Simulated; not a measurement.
# Unfolded bands of HfRh₃

HfRh₃ in the cubic space group Pm3̄m, with a = 3.911 Å. The primitive cell is four times as large as that of a simpler lattice with one atom a cell, if the elements that take turns on its sites are counted as one. Each dot is a state; its area is the share of a small-cell state that it holds at that k. Taken from an LDA calculation by the program (a plane-wave cutoff of 420 eV and 10 × 10 × 10 k-points). Zero is the Fermi level. Labels are those of the small cell's zone, taken as ideal.

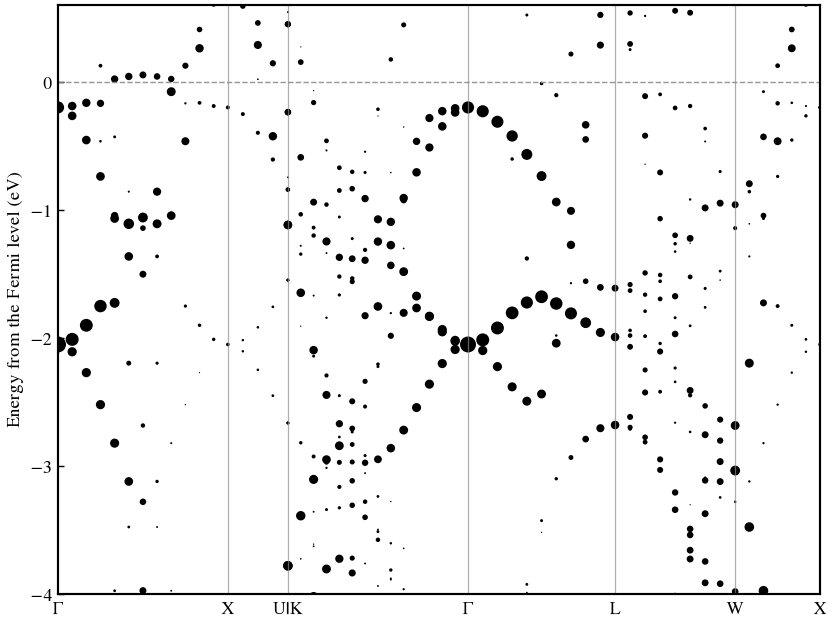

Between −4.0 eV and the Fermi level, 42 % of the weight lies in levels that hold at least 0.8 of a state (levels at one energy counted together), and 31 % in levels under half. Parts of the simple lattice's bands survive, others are split by the order. Deeper bands aren't counted, and may be mixed less or more.

At this cell the functional itself gives a pressure of −9 GPa. The run has no spin–orbit coupling, which matters for Hf.

Measured cost: 6.1 s on 4 threads of Intel Xeon Platinum 8488C (Sapphire Rapids), shared host (SCF, states at listed k-points, bands and DOS, LDA, HfRh3, 4 atoms, k-mesh 10×10×10, cutoff 420 eV, dense mesh 12×12×12).
